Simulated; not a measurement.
# V_Al (+1) in a 64-atom cell of AlH3 (Fd-3m), part 2 of 2

Aim: the structure, spin and electronic states of V_Al in AlH3 (Fd-3m) with charge +1. The model is a cell of 64 host atoms with 1 Al taken out.

Plane-wave PAW DFT, PBEsol; relaxation and single points of a defect supercell at fixed charge in a uniform background.

So far: The starting structure; Relaxing the atoms, PBEsol.

## 2. Relaxing the atoms, PBEsol (continued)

Level of this step: plane-wave PAW DFT, PBEsol; relaxation of all atoms of a defect supercell at fixed charge in a uniform background.

Step by step (22 of 46):

```csv
step,energy less that of the first step (eV),largest force component (eV/Å)
1,0.0000,0.8007
3,-1.4867,0.5223
5,-2.8090,1.0193
7,-4.7008,1.0873
10,-6.6491,1.0978
12,-7.0950,0.2587
14,-7.2536,0.1784
16,-7.3290,0.1206
18,-7.3796,0.1608
20,-7.4103,0.0695
22,-7.4226,0.0737
25,-7.4338,0.0435
27,-7.4400,0.1870
29,-7.4746,0.4975
31,-7.5248,0.4222
33,-7.5528,0.7106
35,-7.5811,0.2473
37,-7.5898,0.1435
40,-7.5979,0.0446
42,-7.5993,0.0277
44,-7.5999,0.0368
46,-7.6000,0.0045
```

Relaxation steps 33, 36, 39, 41 were tried and not accepted.

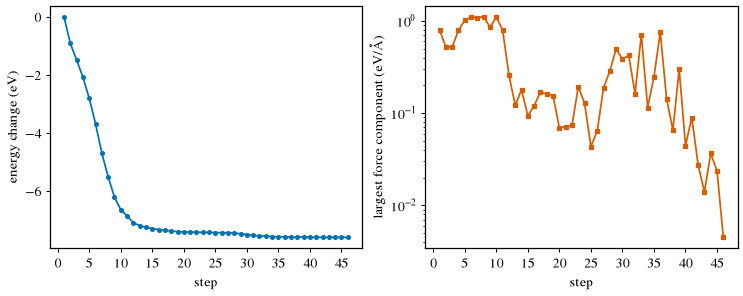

Energy and largest force along the relaxation.

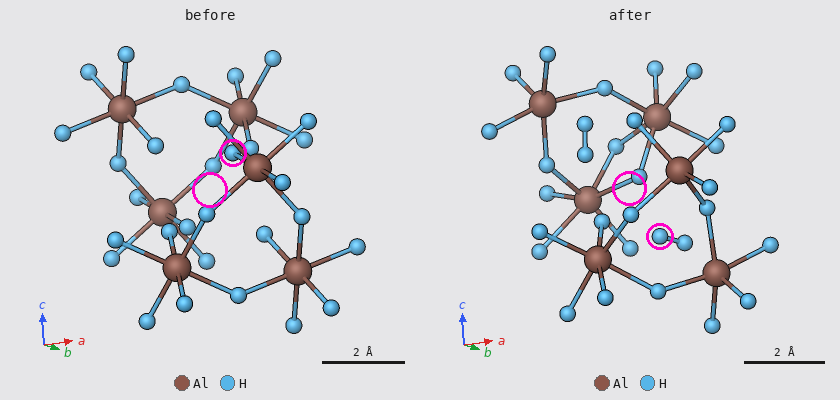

Before and after: the atoms that start within 5 Å of the centre. H42, which moves most, is ringed if it is among them. A ring with no atom in it marks the empty centre.

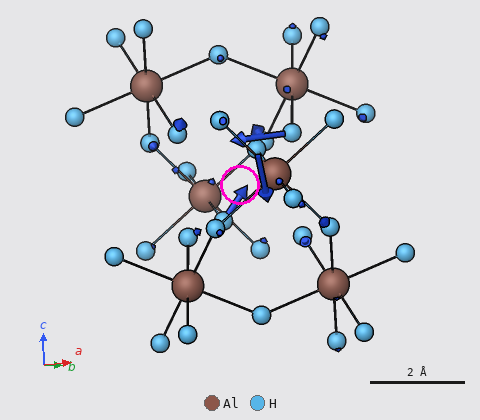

Displacements in the relaxation from the typed sites near the centre, scaled, the mean shift taken out; the longest in the cell stands for 2.52 Å. A ring marks the centre wherever it is empty.

The atoms that moved most (Å, from the sites as typed, ahead of the random displacement, the mean shift of all atoms taken out):

```csv
atom,dx,dy,dz,length
H42,-0.545,1.591,-1.876,2.519
H39,-1.448,-2.012,-0.310,2.499
H19,0.693,0.532,1.222,1.502
H31,-0.559,0.280,0.568,0.845
H26,0.445,-0.454,0.433,0.769
H50,-0.166,0.500,-0.214,0.569
H58,-0.433,0.272,0.243,0.567
H33,0.288,-0.261,-0.138,0.412
```

The largest force component ends at 0.0045 eV/Å, within the tolerance of 0.02 eV/Å. The energy fell by 7.60 eV, counted from the randomly displaced start.

Neighbours of the ideal centre at the end:

```csv
atom,distance (Å)
H42,1.437
H39,1.450
H62,1.490
H19,1.804
H50,2.008
H26,2.029
H58,2.759
H33,2.926
```

Among the atoms that came to bonding distance: H50–H42 0.79 Å (from 2.51); H26–H39 0.78 Å (from 2.51).

## 3. Single point on the relaxed structure

The relaxed structure is kept and the sampling changed to a 2×2×2 shifted mesh. This run also reports how far each state near the gap is spread.

The sampling is now a 2×2×2 shifted mesh.

qp1.point/input.yaml

```yaml
crystal:
  checkpoint: "../qp1.relax.run"
  host: checkpoint
total_charge: 1
basis:
  ecutwfc: 420
  xc_grid: 2
hamiltonian:
  xc: pbesol
kpoints:
  mp_grid: { grid: [2, 2, 2], shift: [0.5, 0.5, 0.5] }
scf:
  occupations: { method: fermi_dirac, width: 0.01 }
  max_iter: 60
output:
  forces: true
  eigenvalues: true
  charged_corrections:
    epsilon: 3.61
    static_epsilon: 7.73
    defect_position: [0.625, 0.375, 0.375]
  eigenstates: { localisation: true }
  populations: true
checkpoint:
  read: "../qp1.relax.run"
  write: "../qp1.point.run"
  compress: false
  write_wavefunctions: false
  write_every: 100000
```

Launch:

```bash
$ dft run input.yaml --threads 4 --pin off --max-ram 7536MiB --backend cpu --events-out ev --progress --plain --runs-dir out
```

Numbers of over 12 decimals in the logs are rounded to 6 here.

What it wrote:

```text
[...]
crystal.checkpoint: the structure is that of <dir>, a `relax` run, at its step 46: its result, under pbesol at a charge of 1 e; 63 atoms read, 0 with a starting moment; crystal.structure_sha256 for this input is
[...]
Crystal: 63 atoms, lattice volume = 734.122 Å³
Basis set: ecut = 420 eV, 14363 PW (Γ), exchange–correlation on 128×128×128 points (8 copies of the dense FFT grid, shifted against one another)
Bands: 109, of which v1, the nominal top of the filled ones, is band 46 counted from 1 (45 counted from 0)
Symmetry: 1 space group operations
[...]
k-points: 4 of 8 (time reversal used)
[...]
iter 1 solved again at ethr=3.45e-6 eV; its pass at ethr=3.10e-3 eV (dr2=3.18e-3 eV) is discarded
[...]
SCF iter   5: F=-8617.696587 eV  HF=-8617.696587 eV  |F-HF|=4.76e-8  |Δ(HF+E_count)|=   9.47e-8  Δρ=1.59e-6  dr2=3.97e-8  ethr=1.09e-10  ⟨swp⟩=9.8  Hψ=2042  notcnv=0
SCF 1 converged in 5 iterations: F = -8617.696587 eV  dr2 = 3.97e-8
[...]
SCF converged after 5 iterations
Free energy (F): -8617.696587 eV
[...]
Internal energy: -8617.696587 eV  (E = F + TS)
E sigma→0 (E₀):  -8617.696587 eV
Fermi energy:    0.784167 eV
[...]
--- Forces (eV/Å), atoms counted from 1 ---
  atom   1  Al    -0.00058467     0.00059765     0.00232445
  atom   2  Al    -0.00340691     0.00617272    -0.00578258
  [... 11 atoms left out ...]
  atom  14  Al     0.00672730    -0.00771209     0.00050615
  [... 4 atoms left out ...]
  atom  19  H      0.01012754     0.00798887     0.02097204
  [... 3 atoms left out ...]
  atom  23  H      0.01250379     0.02983593    -0.00991608
  [... 2 atoms left out ...]
  atom  26  H     -0.00057837    -0.00269576     0.00064438
  [... 6 atoms left out ...]
  atom  33  H     -0.01261862     0.00758512    -0.00200497
  [... 5 atoms left out ...]
  atom  39  H      0.00147213    -0.00130562     0.00510505
  [... 2 atoms left out ...]
  atom  42  H      0.00607184     0.01358687    -0.00422790
  [... 7 atoms left out ...]
  atom  50  H     -0.01446175     0.00040621     0.00665898
  [... 7 atoms left out ...]
  atom  58  H      0.00853198     0.00072008     0.00683944
  [... 3 atoms left out ...]
  atom  62  H      0.01380026    -0.01847993    -0.01854946
  [... 1 atom left out ...]
  max |Σ_I F_I| component: 3.23e-5 eV/Å
--- Charged-cell corrections in eV (Makov–Payne, q = +1.000 e, ε = 3.610 of the electrons, 7.730 with the ions) ---
[...]
E_corr1          = +0.627283  (monopole, q²α_M/2εL)
  F Makov-Payne    = n/a  (the rows are of the electrons' constant alone; dft place-levels tells what screens the charge)
[...]
--- Band table (eV) ---
[...]
[... further k-points left out ...]
--- Löwdin populations: 63 sites ---
  site symbol       q [e]
     0     Al      2.2791
     1     Al      2.2921
  [... 11 atoms left out ...]
    13     Al      2.3815
  [... 4 atoms left out ...]
    18      H      1.1946
  [... 3 atoms left out ...]
    22      H      1.1967
  [... 2 atoms left out ...]
    25      H      0.9582
  [... 6 atoms left out ...]
    32      H      1.1953
  [... 5 atoms left out ...]
    38      H      0.9045
  [... 2 atoms left out ...]
    41      H      0.9014
  [... 7 atoms left out ...]
    49      H      0.9374
  [... 7 atoms left out ...]
    57      H      1.2059
  [... 3 atoms left out ...]
    61      H      1.2362
  [... 1 atom left out ...]
  spilling = 0.014523 (of n_electrons = 92.000000)
```

Elapsed: 16 s, on 4 threads of Arm Neoverse V1, shared host; peak memory 1.6 GiB; 62 s of CPU time.

Reading the cycles: dr2 is the Hartree energy of the density residual (eV), the measure of convergence; HF is the Harris–Foulkes estimate of the energy, which meets the free energy F at convergence.

Under PBEsol at a 2×2×2 shifted mesh the largest force component on this structure is 0.03 eV/Å.

States next to the filling edge at the first k-point, on the run's own zero (eigenstates.tsv). The participation number counts the atoms that a state is spread over, of 63; bands count from 0.

```csv
spin,band,energy (eV),occupation,participation,largest share on,share
both,40,-1.525,2.00,35.5,H19,0.08
both,41,-1.383,2.00,33.8,H28,0.07
both,42,-1.254,2.00,30.3,H62,0.08
both,43,-1.082,2.00,35.6,H61,0.06
both,44,-0.922,2.00,27.7,H62,0.12
both,45,-0.740,2.00,31.3,H31,0.07
both,46,2.591,0.00,39.6,Al15,0.06
both,47,2.664,0.00,38.7,Al6,0.06
both,48,3.083,0.00,51.4,Al1,0.04
both,49,3.209,0.00,44.3,Al11,0.06
both,50,3.306,0.00,51.3,Al1,0.04
```

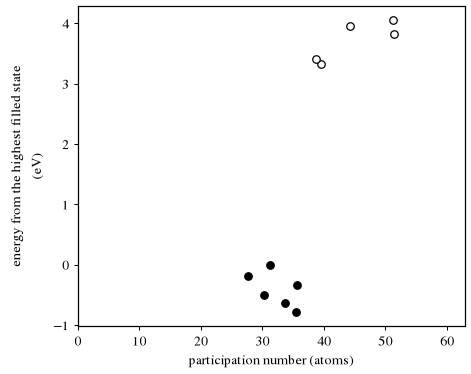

States next to the filling edge at the first k-point: energy against spread. Filled marks are occupied, open marks empty.

Under PBEsol at the first k-point of a 2×2×2 shifted mesh, the highest filled state is spread over 31 of 63 atoms, and the lowest empty one, 3.33 eV above it, is spread over 40 of 63 atoms.

Valence electrons by atom (Löwdin), nearest atoms first, with the excess over far atoms of the same element, which can also hold differences between inequivalent host sites (the log counts sites from 0):

```csv
atom,distance from the centre (Å),electrons,excess
H42,1.44,0.901,-0.296
H39,1.45,0.905,-0.293
H62,1.49,1.236,0.039
H19,1.80,1.195,-0.003
H50,2.01,0.937,-0.260
H26,2.03,0.958,-0.239
H58,2.76,1.206,0.009
H33,2.93,1.195,-0.002
```

## 4. What came out

```json
{
 "charge": "+1",
 "total moment": "none, the run has no spin polarisation",
 "energy gained in the first finished relaxation of this state as set up": "7.60 eV, from the randomly displaced start",
 "largest displacement from the ideal sites": "2.52 Å",
 "atoms nearest to the centre": "H 1.44, H 1.45, H 1.49, H 1.80, H 2.01, H 2.03 Å",
 "highest filled state at the first k-point": "spread over 31 of 63 atoms",
 "lowest empty state at the first k-point": "3.33 eV above it, spread over 40 of 63 atoms"
}
```

What this shows: At charge +1 the cell relaxes by 7.60 eV from its start (a figure that depends in part on that start) in its first finished relaxation; after the last one (PBEsol) atoms stand up to 2.52 Å from the ideal sites; at the first k-point the highest filled state is spread over 31 of 63 atoms and the lowest empty one lies 3.33 eV above it. The energy fell by 7.600 eV from the randomly displaced start; against the sites as typed, H42 ends farthest off, by 2.52 Å, once the mean shift is taken out. Atoms in the farther half of the cell moved by 0.11 Å (median): the host may distort by itself, the coarse k-points may move its atoms, or the cell is too small for the defect's strain, so these moves and energies may not be those of an isolated defect. Keep in mind: PBEsol makes the gap too small and tends to spread out bound carriers.

[Logs are printed without paths, hosts, clocks, repeated set-up lines and the standing remarks that a program may print on its own settings, such as how far it seeks lower states.]

[Hosts, paths, dates, database ids (printed as entryN), source tags and the programs' standing remarks are cut or masked in the printed files.]

[A defect's name tells the site on which it was built; relaxed atoms can leave that site.]

[For some hosts the program warned that the k-mesh of the response run may be too coarse for force constants and the static dielectric constant; such warnings are not shown here.]
